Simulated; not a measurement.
# Band structure of AlP by PBEsol and PBE

AlP, cubic, space group F4̄3m (No. 216), with a = 5.451 Å. The same cell and path were run with PBEsol and PBE. Each set has its zero at its own valence-band top.

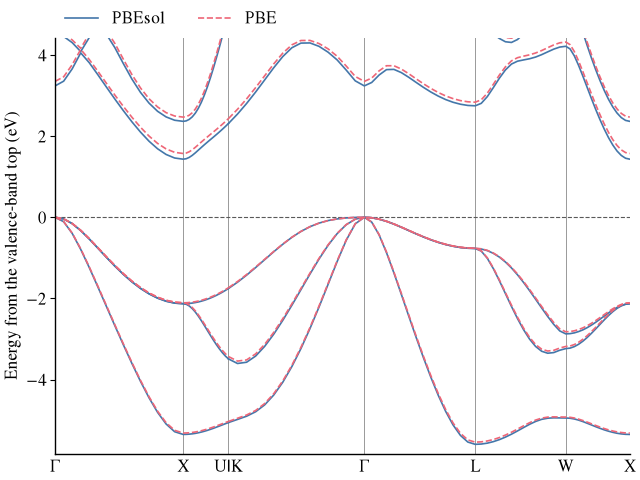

```
functional  gap on the path (eV)  smallest vertical gap (eV)  valence top  conduction bottom
    PBEsol                  1.43                        3.24            Γ                  X
       PBE                  1.57                        3.35            Γ                  X
```

PBE gives the widest gap on this path, 1.57 eV, and PBEsol the narrowest, 1.43 eV: 0.14 eV apart. Both band edges stay at the same points.

Values given without a source come from calculations.

Run times and hardware (SCF, bands and DOS, AlP, 2 atoms, k-mesh 10×10×10, cutoff 420 eV, dense mesh 16×16×16), all on 4 threads of Intel Xeon Platinum 8581C at 2.10GHz (Emerald Rapids), shared host:

| level | wall time |
| --- | --- |
| PBE | 2.3 s |
| PBEsol | 1.3 s |
